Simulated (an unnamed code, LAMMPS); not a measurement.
## Atom list for Liquid Al2O3, relaxed from a frame at 2363 K (130 atoms)

The starting structure: 130 atoms (52 Al, 78 O) placed at random at 2.93 g/cm³, melted at 4500 K for 20 ps at fixed volume with the Morse and Coulomb pair potential with partial charges (Pedone, Malavasi, Menziani, Cormack and Segre, J. Phys. Chem. B 110, 11780 (2006)). Snapshot at the end of a hold of 20 ps at 2363 K and fixed volume.

Calculated values (unnamed code, Kohn-Sham DFT, PBE, PAW (set soft_2), plane waves; cutoff 420 eV, Γ point, fermi-dirac smearing of 0.204 eV; density 2.93 g/cm³) for step 2 of a relaxation.

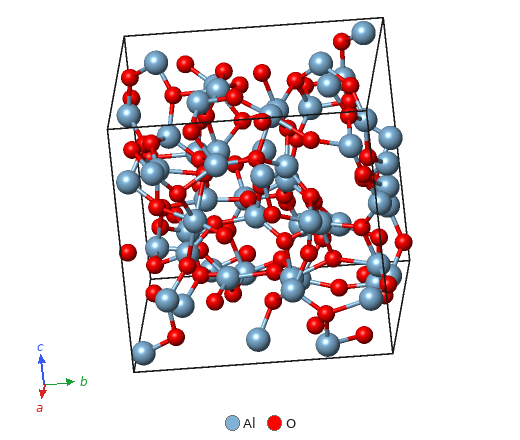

The structure (aluminium light blue, oxygen red). Bonds to atoms that aren't drawn are left out. Some periodic images of atoms are drawn too.

Cell vectors (Å):

```
11.449 0.000 0.000
0.000 11.449 0.000
0.000 0.000 11.449
```

Positions (Å):

```
1 Al 7.825 9.550 11.394
2 Al 1.890 2.857 6.435
3 Al 10.987 1.718 9.054
4 Al 7.644 8.501 4.924
5 Al 0.463 9.467 8.899
6 Al 4.976 7.035 1.353
7 Al 8.002 10.886 2.912
8 Al 9.237 3.181 6.037
9 Al 2.888 4.471 1.037
10 Al 7.614 6.988 2.426
11 Al 2.641 4.811 4.447
12 Al 10.361 5.501 0.702
13 Al 6.212 10.814 9.050
14 Al 5.048 3.312 5.429
15 Al 2.201 2.103 2.912
16 Al 0.091 5.599 5.649
17 Al 8.231 1.667 8.174
18 Al 8.678 11.315 6.044
19 Al 2.635 7.108 3.014
20 Al 7.418 2.516 3.861
21 Al 4.335 6.917 5.803
22 Al 2.321 0.061 8.605
23 Al 4.665 4.339 10.368
24 Al 5.268 6.884 9.450
25 Al 11.284 6.556 8.681
26 Al 2.703 8.098 8.485
27 Al 9.367 10.373 9.075
28 Al 6.977 5.651 5.203
29 Al 5.876 4.018 2.001
30 Al 7.940 3.771 11.078
31 Al 2.750 11.109 4.563
32 Al 0.534 2.768 0.414
33 Al 5.398 10.486 1.058
34 Al 4.888 1.981 8.445
35 Al 10.823 7.301 3.062
36 Al 4.095 8.916 11.037
37 Al 1.679 10.685 11.423
38 Al 8.100 7.333 7.860
39 Al 10.542 8.546 0.301
40 Al 3.661 1.645 0.029
41 Al 5.250 0.978 3.408
42 Al 9.637 4.406 8.734
43 Al 10.593 8.369 6.129
44 Al 11.437 10.756 2.643
45 Al 4.915 11.436 6.456
46 Al 0.398 11.232 5.947
47 Al 10.202 1.676 2.789
48 Al 8.589 6.925 10.452
49 Al 5.132 9.077 3.858
50 Al 6.468 4.232 8.156
51 Al 10.040 0.371 0.332
52 Al 1.538 3.924 9.386
53 O 10.314 0.192 5.191
54 O 3.226 0.998 3.614
55 O 5.403 2.858 3.216
56 O 10.301 2.658 7.773
57 O 10.363 8.135 4.571
58 O 0.929 6.442 3.502
59 O 1.286 4.380 5.581
60 O 9.082 10.764 7.605
61 O 7.569 10.249 9.817
62 O 6.620 3.894 9.934
63 O 7.454 3.482 1.532
64 O 10.712 6.761 11.003
65 O 5.441 8.787 1.013
66 O 0.469 1.414 3.113
67 O 5.536 8.098 5.129
68 O 7.781 6.875 4.253
69 O 2.512 0.307 10.438
70 O 2.681 3.881 3.027
71 O 3.514 7.666 10.111
72 O 8.254 7.860 0.378
73 O 11.153 8.679 1.973
74 O 9.565 0.788 9.700
75 O 4.010 10.233 5.508
76 O 3.874 0.776 7.786
77 O 0.156 9.541 7.102
78 O 0.348 4.391 0.990
79 O 7.174 8.854 3.040
80 O 5.049 5.184 5.301
81 O 9.561 10.090 0.263
82 O 0.439 9.559 10.630
83 O 8.660 8.318 6.570
84 O 3.347 2.978 5.498
85 O 4.926 5.293 8.948
86 O 8.086 10.337 4.749
87 O 6.541 1.342 8.807
88 O 1.608 0.733 6.280
89 O 2.878 9.729 0.554
90 O 4.620 4.025 0.779
91 O 10.139 4.497 5.602
92 O 3.899 7.493 7.537
93 O 3.078 6.583 4.639
94 O 2.450 9.829 8.565
95 O 6.213 6.120 2.257
96 O 9.162 2.622 3.941
97 O 6.205 10.751 7.301
98 O 8.379 1.488 6.487
99 O 7.404 6.059 6.782
100 O 0.837 7.784 8.832
101 O 5.414 6.424 11.305
102 O 0.487 11.322 1.056
103 O 7.274 10.932 1.187
104 O 9.548 8.680 9.550
105 O 1.989 3.128 7.977
106 O 7.140 0.993 3.321
107 O 5.220 3.270 7.391
108 O 8.444 5.412 11.391
109 O 5.138 10.748 3.116
110 O 3.091 6.160 1.651
111 O 2.430 2.480 0.937
112 O 6.885 7.446 9.167
113 O 0.619 2.611 10.165
114 O 0.438 0.062 8.681
115 O 11.205 6.792 6.815
116 O 4.230 2.306 10.110
117 O 4.530 0.556 1.026
118 O 9.675 11.392 2.581
119 O 9.456 3.458 10.312
120 O 9.294 6.170 8.758
121 O 5.587 1.427 5.395
122 O 9.729 6.276 2.226
123 O 10.212 1.892 1.041
124 O 1.314 10.378 4.252
125 O 5.212 10.223 10.327
126 O 4.001 8.155 2.831
127 O 2.811 4.492 10.528
128 O 0.041 4.839 8.789
129 O 7.186 3.791 5.064
130 O 8.152 3.701 7.800
```

Q: Give the force on every atom.

Columns: atom, fx, fy, fz (forces in eV/Å).

```
1 0.019 1.673 1.631
2 0.477 -1.919 -4.226
3 0.486 -1.671 -0.297
4 0.785 1.468 -0.047
5 1.173 2.064 -0.946
6 -1.512 0.575 1.650
7 -2.475 -0.877 0.726
8 -1.622 -2.203 -0.072
9 -0.720 0.335 0.524
10 3.462 2.570 0.367
11 0.070 -0.803 1.956
12 -1.247 -1.071 0.458
13 -0.675 1.662 -1.507
14 1.638 -1.490 1.110
15 -1.761 1.731 -1.152
16 -2.654 -1.709 -1.396
17 -0.318 0.665 1.666
18 2.119 -0.403 -1.311
19 -1.470 0.386 0.250
20 0.611 2.328 -0.354
21 1.239 0.202 1.295
22 0.376 1.957 0.588
23 0.844 -0.982 1.609
24 -1.522 0.137 2.345
25 -3.932 -2.176 -0.200
26 -1.341 0.974 2.764
27 -2.033 -0.634 5.756
28 -0.626 -2.181 -0.233
29 0.888 0.983 -1.206
30 -0.745 0.444 2.525
31 2.228 0.169 1.810
32 -1.125 -0.406 1.595
33 0.648 3.603 1.488
34 0.425 -0.118 2.434
35 1.337 1.206 1.678
36 0.190 3.261 1.173
37 -1.814 -1.709 -0.661
38 -0.684 -1.350 -0.797
39 1.239 0.809 -2.262
40 -0.518 -3.940 0.394
41 0.039 1.371 0.773
42 0.446 -3.127 0.337
43 -0.756 0.742 4.355
44 0.845 -1.232 2.054
45 0.220 0.851 -1.112
46 -5.644 -4.528 -1.389
47 -1.047 1.290 3.030
48 0.609 -1.259 -1.409
49 -0.698 2.947 -3.042
50 -0.103 1.910 0.634
51 -0.114 -2.997 -0.784
52 -0.104 0.694 0.291
53 0.915 -0.615 1.164
54 1.656 -0.358 -0.135
55 0.262 0.338 1.514
56 -0.278 0.241 -0.294
57 -0.052 -0.953 -4.429
58 -0.549 0.399 0.271
59 1.308 0.026 -0.278
60 -0.913 1.625 -4.340
61 3.485 -0.327 0.538
62 -0.967 -0.310 0.509
63 0.028 -0.171 -1.358
64 -0.203 1.738 0.019
65 -0.490 -1.645 -2.090
66 1.568 1.040 -0.181
67 1.654 -1.912 2.545
68 0.510 -2.034 -0.419
69 0.824 2.863 -1.388
70 -0.654 -0.868 -1.834
71 0.314 -1.060 -3.132
72 -0.609 2.079 2.131
73 0.242 1.080 0.225
74 0.043 -0.853 1.588
75 -1.027 1.078 -1.144
76 -1.019 -1.544 -0.242
77 -0.976 0.415 -2.448
78 -0.420 0.308 -0.342
79 0.201 -0.574 0.171
80 0.669 1.260 0.365
81 -0.226 1.058 -0.489
82 -0.460 -0.051 1.184
83 0.783 0.698 -1.103
84 -0.943 1.610 -1.126
85 0.518 -0.288 -2.331
86 -1.165 -1.331 -0.442
87 0.922 -0.990 0.473
88 4.721 4.521 0.596
89 2.232 -2.209 1.005
90 -0.109 -0.356 -0.197
91 1.336 2.395 0.148
92 1.907 -1.986 -3.439
93 -0.598 -1.381 1.101
94 -0.717 -1.983 -0.335
95 -2.160 -2.852 0.316
96 1.500 -0.714 -0.337
97 0.261 -1.386 0.580
98 -0.528 2.312 -1.557
99 -1.362 -0.353 2.252
100 5.094 0.905 0.297
101 -0.268 -0.558 -3.409
102 -1.163 0.871 -0.216
103 -0.622 -2.050 -1.005
104 0.852 -1.167 -0.840
105 0.643 0.102 3.780
106 -0.563 -2.792 -1.151
107 0.811 0.832 -1.491
108 1.439 1.158 0.488
109 0.234 -3.059 -0.316
110 0.965 -0.574 -1.110
111 -3.022 0.678 1.681
112 1.865 0.078 0.059
113 -0.170 -0.865 0.039
114 0.121 1.355 0.121
115 0.135 0.635 0.356
116 2.100 3.095 -3.674
117 0.423 1.346 0.529
118 1.446 -0.348 -0.517
119 0.700 -0.271 -1.695
120 0.142 1.145 0.269
121 -1.601 -0.727 -0.715
122 -1.314 -0.245 -0.542
123 1.459 2.545 -0.979
124 -3.844 -0.793 -1.383
125 -1.974 -0.945 1.191
126 0.205 0.164 0.459
127 -1.263 0.442 0.605
128 0.795 0.445 0.697
129 -0.401 0.960 0.377
130 0.193 -0.561 -0.048
```

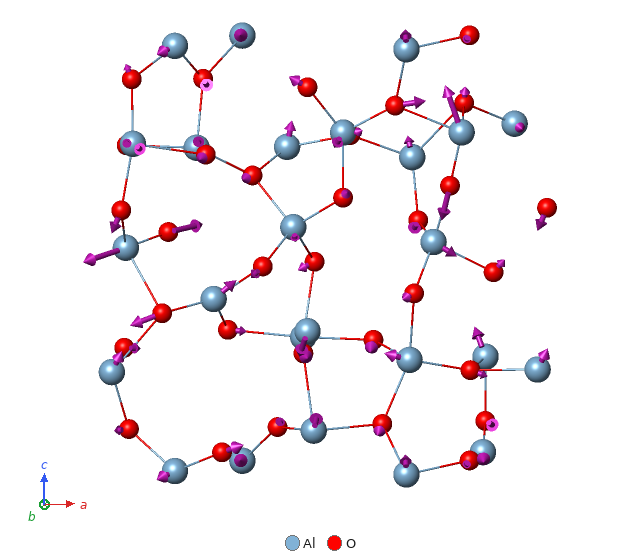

The forces as arrows, the longest 7.37 eV/Å. Drawn is a slice 4 Å thick, seen along the normal of the ac plane. Bonds to atoms that aren't drawn are left out.

The network of bonds at the start is that of the classical potential that made the cell. Only the Γ point is sampled, in a cell whose shortest periodic width is 11 Å.

The r.m.s. force component is 1.57 eV/Å; the longest force, 7.37 eV/Å, acts on Al46. The energy lies 167.2 meV/atom below that of the first step of this run.

The run (unnamed code, relaxation of atoms, PBE, Al2O3, 130 atoms, k-mesh 1×1×1, cutoff 420 eV) took 3.9 min on 4 threads of Arm Neoverse V2, shared host.

[Logs are printed without paths, hosts, clocks, repeated set-up lines and the standing remarks that a program may print on its own settings, such as how far it seeks lower states.]

[Hosts, paths, dates, database ids (printed as entryN), source tags and the programs' standing remarks are cut or masked in the printed files.]
